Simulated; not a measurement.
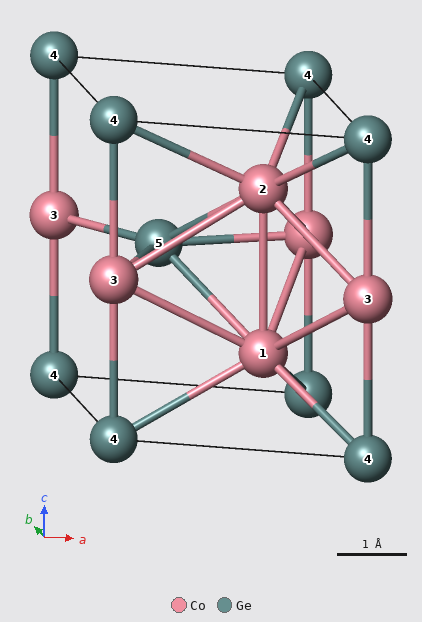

**Figure 1.** The input geometry (ball-and-stick view of the cell of the calculation, seen slightly off an axis; atoms are numbered from 1 in the order of the input). An atom can appear more than once, as a periodic image.

**Co3Ge2: single-point calculation**

The run: single-point calculation of Co3Ge2 (P-6m2, 5 atoms in the cell). Method and program: DFT PBEsol, scalar-relativistic, plane waves, PAW, spin-polarised.

The structure derives from a Materials Project entry. It belongs to a series of runs on one base structure; here: smearing: gaussian 0.05 eV. Figures and captions count atoms from 1; the log counts them from 0 in places.

### The program's output
```
Engine: dft, aarch64-unknown-linux-gnu
Pseudopotentials: kind: paw
Pseudopotential: Co, paw, valence charge 17, recommended cutoff 420 eV (normal), Co.paw
Pseudopotential: Ge, paw, valence charge 14, recommended cutoff 420 eV (normal), Ge.paw
Functional definition: PBEsol
  exchange = pbesol_x
  correlation = pbesol_c
Crystal: 5 atoms, lattice volume = 63.836 Å³
Basis set: ecut = 420 eV, 1265 PW (Γ), exchange–correlation on 54×54×72 points (8 copies of the dense FFT grid, shifted against one another)
Bands: 49, of which v1, the nominal top of the filled ones, is band 40 counted from 1 (39 counted from 0)
Symmetry: 12 space group operations
Space group: P-6m2 (ITA 187), of the structure as read, at distance tolerance 4.0e-5 Å
Magnetic group: BNS 187.209 (UNI 1439), of the structure as read, at distance tolerance 4.0e-5 Å
k-points: 95 of 1152 (time reversal used)
Non-local potential: Co, projectors of the file, l = 0: 3, l = 1: 2, l = 2: 3, l = 3: 1
Non-local potential: Ge, projectors of the file, l = 0: 2, l = 1: 2, l = 2: 3, l = 3: 1
PAW form: soft (Blöchl's): semilocal exchange-correlation on the pseudo side does not see the compensation charge
PAW frozen core: Co, regenerated for the run's functional, and the local potential with it (the file was generated under x = pbe(κ = 0.804, μ = 0.2195149727645171), c = pbe(β = 0.06672455060314922))
PAW frozen core: Ge, regenerated for the run's functional, and the local potential with it (the file was generated under x = pbe(κ = 0.804, μ = 0.2195149727645171), c = pbe(β = 0.06672455060314922))
PAW one-centre angular grid: Co, 590 points (default); XC on 64 Gauss nodes
PAW one-centre angular grid: Ge, 590 points (default); XC on 64 Gauss nodes
Initial density: superposition of atomic densities (chi_scale 0.1, normalization cell)
Starting moments: Σ|m| = 2.31 μB on 3 of 5 sites
Initial wavefunctions: pseudopotential atomic-orbital guess
Functional: x = pbesol(κ = 0.804, μ = 0.12345679012345678), c = pbesol(β = 0.046)
iter 1 solved again at ethr=2.95e-3 eV; its pass at ethr=3.10e-3 eV (dr2=2.33e0 eV) is discarded
SCF iter   1: F=—  HF=-23783.276641 eV  |F-HF|=—  |Δ(HF+E_count)|=         —  Δρ=6.92e-2 (↑2.26e-2 ↓6.92e-2)  dr2=2.36e0  dr2_m=6.80e-1  M=2.818 μB ∫|m|=3.083 μB  β_m=0.30  ethr=2.95e-3  ⟨swp⟩=1.0  Hψ=40232  notcnv=0
Mixer restart at iter 1: flushing history
preconditioner: auto → Kerker (q_TF=auto, 2.827 Å⁻¹)  [metal: Δε(μ)=0.001 eV  Ē_g=14.750 eV  σ=0.050 eV  W_gap=0.02  n_scr=22 (ndim 8)  ℏωp=34.5 eV  f_vac=0.000  D(μ)=9.40/eV (n_scr^D=156)]
spin=Collinear: Kerker preconditioning applied to the charge; magnetization (m = ρ↑ − ρ↓) channel mixes plain (no charge-response kernel on spin).
SCF iter   2: F=—  HF=-23783.263254 eV  |F-HF|=—  |Δ(HF+E_count)|=   1.34e-2  Δρ=2.72e-2 (↑2.72e-2 ↓2.59e-2)  dr2=1.34e0  dr2_m=2.28e-1  M=2.644 μB ∫|m|=2.935 μB  β_m=0.38  ethr=2.95e-3  ⟨swp⟩=2.0  Hψ=12619  notcnv=0  defer=1
SCF iter   3: F=—  HF=-23784.979098 eV  |F-HF|=—  |Δ(HF+E_count)|=    1.72e0  Δρ=1.95e-2 (↑1.95e-2 ↓1.77e-2)  dr2=1.41e0  dr2_m=2.73e-2  M=2.427 μB ∫|m|=2.737 μB  β_m=0.69  ethr=1.70e-3  ⟨swp⟩=2.0  Hψ=11897  notcnv=0  defer=612
SCF iter   4: F=—  HF=-23786.817761 eV  |F-HF|=—  |Δ(HF+E_count)|=    1.84e0  Δρ=2.68e-2 (↑1.41e-2 ↓2.68e-2)  dr2=1.37e0  dr2_m=3.70e-2  M=2.032 μB ∫|m|=2.366 μB  β_m=0.45  ethr=1.70e-3  ⟨swp⟩=2.0  Hψ=13336  notcnv=0  defer=656
SCF iter   5: F=—  HF=-23786.814195 eV  |F-HF|=—  |Δ(HF+E_count)|=   3.57e-3  Δρ=1.41e-2 (↑1.28e-2 ↓1.41e-2)  dr2=3.03e-1  dr2_m=9.31e-4  M=2.004 μB ∫|m|=2.315 μB  β_m=0.59  ethr=1.70e-3  ⟨swp⟩=2.1  Hψ=13768  notcnv=0  defer=640
SCF iter   6: F=—  HF=-23786.701475 eV  |F-HF|=—  |Δ(HF+E_count)|=   1.13e-1  Δρ=1.34e-2 (↑7.87e-3 ↓1.34e-2)  dr2=1.55e-1  dr2_m=5.46e-3  M=1.905 μB ∫|m|=2.218 μB  β_m=0.79  ethr=3.83e-4  ⟨swp⟩=2.7  Hψ=14405  notcnv=0  defer=638
SCF iter   7: F=—  HF=-23786.743589 eV  |F-HF|=—  |Δ(HF+E_count)|=   4.21e-2  Δρ=4.44e-3 (↑2.55e-3 ↓4.44e-3)  dr2=2.06e-2  dr2_m=8.16e-4  M=1.964 μB ∫|m|=2.285 μB  β_m=0.72  ethr=1.96e-4  ⟨swp⟩=2.1  Hψ=13933  notcnv=0  defer=633
SCF iter   8: F=—  HF=-23786.745224 eV  |F-HF|=—  |Δ(HF+E_count)|=   1.63e-3  Δρ=1.26e-3 (↑8.12e-4 ↓1.26e-3)  dr2=2.52e-3  dr2_m=2.12e-4  M=1.982 μB ∫|m|=2.307 μB  β_m=0.86  ethr=2.60e-5  ⟨swp⟩=2.0  Hψ=17810  notcnv=0  defer=633
SCF iter   9: F=—  HF=-23786.746986 eV  |F-HF|=—  |Δ(HF+E_count)|=   1.76e-3  Δρ=5.01e-4 (↑5.01e-4 ↓3.76e-4)  dr2=4.05e-4  dr2_m=4.09e-5  M=1.993 μB ∫|m|=2.320 μB  β_m=0.93  ethr=3.19e-6  ⟨swp⟩=2.0  Hψ=12656  notcnv=0  defer=633
SCF iter  10: F=—  HF=-23786.746944 eV  |F-HF|=—  |Δ(HF+E_count)|=   4.27e-5  Δρ=1.92e-4 (↑1.45e-4 ↓1.92e-4)  dr2=5.02e-5  dr2_m=6.42e-7  M=1.996 μB ∫|m|=2.325 μB  β_m=0.96  ethr=5.12e-7  ⟨swp⟩=2.4  Hψ=14764  notcnv=0  defer=633
SCF iter  11: F=—  HF=-23786.746938 eV  |F-HF|=—  |Δ(HF+E_count)|=   5.73e-6  Δρ=2.53e-4 (↑8.83e-5 ↓2.53e-4)  dr2=5.45e-5  dr2_m=4.68e-6  M=1.997 μB ∫|m|=2.326 μB  β_m=0.96  ethr=6.35e-8  ⟨swp⟩=2.2  Hψ=15648  notcnv=0  defer=633
SCF iter  12: F=—  HF=-23786.746942 eV  |F-HF|=—  |Δ(HF+E_count)|=   4.46e-6  Δρ=8.29e-5 (↑8.25e-5 ↓8.29e-5)  dr2=1.18e-5  dr2_m=1.14e-8  M=1.996 μB ∫|m|=2.324 μB  β_m=0.78  ethr=6.35e-8  ⟨swp⟩=3.0  Hψ=17253  notcnv=0  defer=633
SCF iter  13: F=—  HF=-23786.746941 eV  |F-HF|=—  |Δ(HF+E_count)|=   1.18e-6  Δρ=1.10e-5 (↑1.10e-5 ↓1.10e-5)  dr2=2.49e-7  dr2_m=9.47e-9  M=1.996 μB ∫|m|=2.325 μB  β_m=0.74  ethr=1.50e-8  ⟨swp⟩=2.0  Hψ=14531  notcnv=0  defer=633
SCF iter  14: F=—  HF=-23786.746941 eV  |F-HF|=—  |Δ(HF+E_count)|=   5.88e-8  Δρ=9.88e-6 (↑9.88e-6 ↓9.07e-6)  dr2=1.87e-7  dr2_m=3.36e-9  M=1.996 μB ∫|m|=2.325 μB  β_m=0.86  ethr=3.15e-10  ⟨swp⟩=2.0  Hψ=13650  notcnv=0  defer=633
SCF iter  15: F=—  HF=-23786.746941 eV  |F-HF|=—  |Δ(HF+E_count)|=   7.09e-9  Δρ=6.99e-6 (↑4.89e-6 ↓6.99e-6)  dr2=4.49e-8  dr2_m=1.33e-9  M=1.996 μB ∫|m|=2.325 μB  β_m=0.65  ethr=2.37e-10  ⟨swp⟩=2.9  Hψ=16585  notcnv=0  defer=633
SCF iter  16: F=—  HF=-23786.746941 eV  |F-HF|=—  |Δ(HF+E_count)|=   1.40e-8  Δρ=3.12e-6 (↑2.28e-6 ↓3.12e-6)  dr2=8.65e-9  dr2_m=7.66e-10  M=1.996 μB ∫|m|=2.325 μB  β_m=0.68  ethr=5.68e-11  ⟨swp⟩=2.0  Hψ=14511  notcnv=0  defer=633
SCF iter  17: F=-23786.746941 eV  HF=-23786.746941 eV  |F-HF|=3.08e-8  |Δ(HF+E_count)|=   1.67e-9  Δρ=5.42e-6 (↑2.98e-6 ↓5.42e-6)  dr2=3.63e-8  dr2_m=1.02e-9  M=1.996 μB ∫|m|=2.325 μB  ethr=1.10e-11  ⟨swp⟩=8.1  Hψ=33257  notcnv=0
SCF 1 converged in 17 iterations: F = -23786.746941 eV  dr2 = 3.63e-8
  greatest PAW one-centre occupation: 1.001 electrons in one spin orbital (limit 2), on the Co atom at site 1 (counted from 0), in its partial waves of l = 1
```

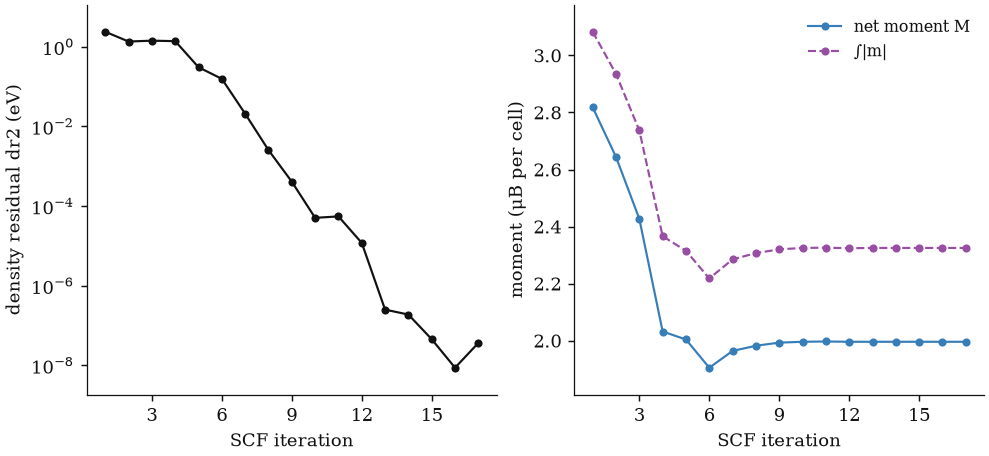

**Figure 2.** Convergence of the self-consistent field: density residual dr2 and magnetic moment against the SCF iteration. The residual comes down, with one marked jump up, by a factor of about 4, at step 17. The net moment goes from 2.8 to 2.0 μB per cell.

```
SCF converged after 17 iterations
Magnetization: 1.9957 μB (40.4979 up, 38.5021 down)
Absolute magnetization: 2.3248 μB (∫|ρ↑−ρ↓|, with the PAW one-centre terms)
Spin contamination: 0.0448 ħ² per cell (⟨S²⟩ above its minimum at these occupations)
Per-site moments (μB) at R_I (Å): [(0.8417012259169547, 0.9674472966525105), (0.841701225916955, 0.9674472966525105), (0.4394726521902717, 0.9293840208721437), (-0.025195787269934426, 0.9983160680625), (-0.02206175902992102, 0.9293840208721437)]
Free energy (F): -23786.746941 eV
Harris-Foulkes:  -23786.746941 eV  (|F-HF|=3.08e-8)
Internal energy: -23786.742209 eV  (E = F + TS)
E sigma→0 (E₀):  -23786.744575 eV
Entropy (-TS):   -0.004732 eV (-0.946 meV/atom)
Fermi energy:    15.943845 eV
--- Per-component energies (eV) ---
  E_band       = -946.187940
  E_kinetic    = 1593.123031
  E_local      = -13746.042075  (includes V_loc(G=0)·N_el)
  E_nonlocal   = 2219.578697
  E_hartree    = 5918.647270
  E_xc         = -625.441720
  E_vxc        = -746.161788  (∫ρ·V_xc dr)
  E_paw        = -8415.091614  (= ΣΔE_a)
  E_vpaw       = -2103.980991  (= ΣTr[D̂ρ^β])
  E_aug_tail   = 0.000771  (compensation charges beyond the density's cutoff)
  E_ewald      = -10733.917700
  E_core_change = 2.401130  (= ΣΔE_core)
  E_smearing   = -0.004732  (= −TS)
  E_closure    = -0.000000  (closes the sum)
  Σ components = -23786.746941   (vs F -23786.746941, Δ=0.00e0)
--- Forces (eV/Å), atoms counted from 1 ---
  atom   1  Co    -0.00000000     0.00000000    -0.00257019
  atom   2  Co    -0.00000000     0.00000000     0.00257019
  atom   3  Co     0.00000000     0.00000000     0.00000000
  atom   4  Ge     0.00000000    -0.00000000     0.00000000
  atom   5  Ge     0.00000000     0.00000000     0.00000000
  max |Σ_I F_I| component: 1.57e-16 eV/Å
--- Stress (GPa, compression-positive) ---
       -4.199738      -0.000000       0.000000
       -0.000000      -4.199738       0.000000
        0.000000       0.000000      -4.655292
  P = ⅓ Tr σ = -4.3516 GPa (-43.516 kbar)
--- Band table (eV; the first three rows and the last of 190) ---
  k-point 0 ↑: bands = ["-78.9743", "-78.9444", "-78.7982", "-42.7851", "-42.5446", "-42.3148", "-42.3148", "-42.2429", "-42.2429", "-42.2285", "-42.2285", "-42.2283", "-8.5496", "-8.5094", "-8.5094", "-8.4451", "-8.4451", "-8.3709", "-8.3534", "-8.3534", "-8.3494", "-8.3494", "3.5637", "8.1630", "10.4436", "11.3915", "11.3915", "12.5311", "13.0459", "13.0459", "13.1586", "13.1586", "13.9600", "13.9600", "14.9530", "14.9530", "15.3501", "15.4836", "15.4836", "16.7382", "18.4239", "18.4239", "19.3106", "19.9497", "19.9497", "20.5326", "21.9660", "22.6015", "22.6015"]
  k-point 1 ↑: bands = ["-78.9733", "-78.9454", "-78.7982", "-42.7769", "-42.5529", "-42.3139", "-42.3139", "-42.2461", "-42.2461", "-42.2284", "-42.2261", "-42.2261", "-8.5495", "-8.5092", "-8.5092", "-8.4454", "-8.4454", "-8.3699", "-8.3533", "-8.3533", "-8.3492", "-8.3492", "3.6573", "7.7283", "10.8101", "11.4216", "11.4216", "12.6225", "12.9183", "12.9183", "13.2696", "13.2696", "13.9144", "13.9144", "14.9846", "14.9846", "15.2964", "15.4488", "15.4488", "16.7730", "18.5522", "18.5522", "19.4571", "19.9718", "19.9718", "20.0968", "22.3024", "22.4478", "22.4478"]
  k-point 2 ↑: bands = ["-78.9705", "-78.9483", "-78.7981", "-42.7538", "-42.5761", "-42.3116", "-42.3116", "-42.2522", "-42.2522", "-42.2287", "-42.2224", "-42.2224", "-8.5492", "-8.5087", "-8.5087", "-8.4462", "-8.4462", "-8.3672", "-8.3530", "-8.3530", "-8.3491", "-8.3491", "3.9319", "6.8905", "11.4263", "11.5036", "11.5036", "12.7310", "12.7310", "12.8817", "13.4119", "13.4119", "13.8177", "13.8177", "15.0478", "15.0478", "15.0979", "15.3624", "15.3624", "16.8875", "18.8965", "18.8965", "19.3931", "19.9369", "20.0269", "20.0269", "22.1214", "22.1214", "22.7334"]
  k-point 94 ↓: bands = ["-78.2693", "-77.9717", "-77.9610", "-41.7821", "-41.7820", "-41.6915", "-41.6059", "-41.5238", "-41.3553", "-41.3491", "-41.3472", "-41.3393", "-8.5483", "-8.5188", "-8.5177", "-8.4588", "-8.4544", "-8.3643", "-8.3597", "-8.3589", "-8.3589", "-8.3585", "6.7796", "7.4275", "9.9439", "10.9203", "11.0162", "11.5349", "12.8004", "13.9165", "13.9842", "14.1007", "14.1758", "14.5248", "14.9495", "14.9536", "15.2583", "15.7083", "15.7414", "15.9574", "16.2493", "16.3351", "17.2024", "21.7853", "22.8240", "23.8917", "24.6385", "25.0451", "25.5051"]
--- Löwdin populations: 5 sites ---
  site symbol       q [e]    m [muB]
     0     Co     16.5453     0.8506
     1     Co     16.5453     0.8506
     2     Co     16.6290     0.4430
     3     Ge     14.3955    -0.0496
     4     Ge     14.3621    -0.0571
  spilling = 0.006617 (of n_electrons = 79.000000)
```

### File populations.tsv
```
# site	symbol	l	j	q_up	q_dn
# orbitals = lowdin
# n_electrons = 79.000000
# spilling = 0.006617
0	Co	0_3S	-	0.989639	0.989921
0	Co	0_4S	-	0.304383	0.301663
0	Co	1_3P	-	2.997572	2.997526
0	Co	2_3D	-	4.406366	3.558270
1	Co	0_3S	-	0.989639	0.989921
1	Co	0_4S	-	0.304383	0.301663
1	Co	1_3P	-	2.997572	2.997526
1	Co	2_3D	-	4.406366	3.558270
2	Co	0_3S	-	0.984376	0.984472
2	Co	0_4S	-	0.286828	0.288479
2	Co	1_3P	-	2.995929	2.996192
2	Co	2_3D	-	4.268854	3.823862
3	Ge	0_4S	-	0.748414	0.752297
3	Ge	1_4P	-	1.425554	1.471254
3	Ge	2_3D	-	4.998999	4.998968
4	Ge	0_4S	-	0.728421	0.726680
4	Ge	1_4P	-	1.425558	1.484517
4	Ge	2_3D	-	4.998532	4.998412
```

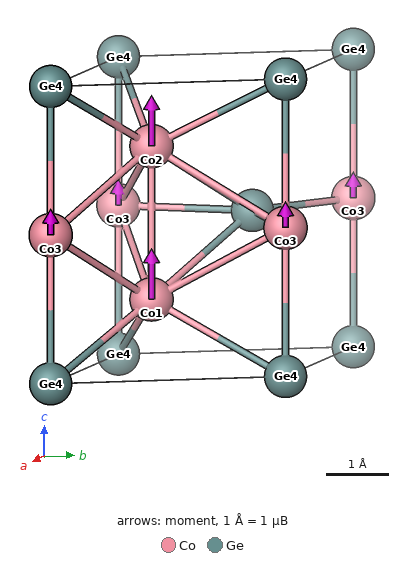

**Figure 3.** Magnetic moments of the sites as pink arrows (ball-and-stick view of the cell of the calculation, seen slightly off an axis; atoms are numbered from 1 in the order of the input); small moments hardly show. The run is collinear, so the axis drawn is arbitrary. Site moments: Co1, Co2 (0.84 μB); Co3 (0.44 μB). They are counted near the atoms and needn't add up to the moment of the cell.

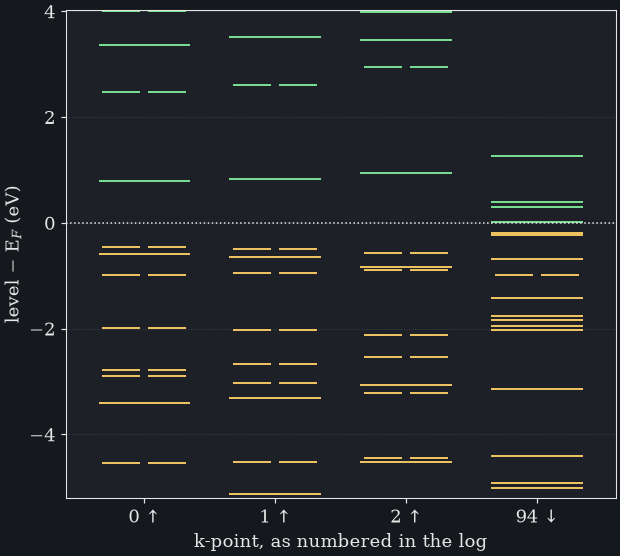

**Figure 4.** Kohn–Sham levels near the Fermi level (dotted) at the few k-points that the log prints; levels within 0.02 eV of each other stand side by side. The system is metallic on the full mesh.

The run was set up as follows.

### Input
```yaml
crystal:
  lattice:
    - [3.9024008337, 0.0, 0.0]
    - [-1.9512004168, 3.3795782577, 0.0]
    - [0.0, 0.0, 4.84032033]
  atoms:
    - { symbol: Co, position: [0.6666666667, 0.3333333333, 0.24226979], spin: 0.92 }
    - { symbol: Co, position: [0.6666666667, 0.3333333333, 0.75773021], spin: 0.92 }
    - { symbol: Co, position: [0.0, 0.0, 0.5], spin: 0.47 }
    - { symbol: Ge, position: [0.0, 0.0, 0.0] }
    - { symbol: Ge, position: [0.3333333333, 0.6666666667, 0.5] }
basis:
  ecutwfc: 420
kpoints:
  mp_grid: { grid: [12, 12, 8] }
hamiltonian:
  xc: pbesol
scf:
  occupations: { method: gaussian, width: 0.05 }
output:
  forces: true
  stress: true
  eigenvalues: true
  populations: true
magnetization:
  spin_polarized: true
```

Launched with:
```bash
dft run input.yaml --threads 1 --pin off --max-ram 2560MiB --backend cpu --events-out ev --progress --plain --runs-dir out
```

### Key numbers

```tsv
quantity	value
outcome	converged
space group (tolerance 0.01 Å)	P-6m2 (187)
electrons treated	79
free energy	−23786.7469 eV
Fermi energy	15.944 eV
gap on the k-point mesh	none (metallic)
net moment of the cell	2.00 μB
integrated absolute moment	2.32 μB
pressure	−4.35 GPa
largest force (length of the vector)	0.003 eV/Å
hardware	1 thread of Arm Neoverse V1, 24 GiB of memory available, shared host
wall time	2.4 min
peak memory	0.66 GiB
```
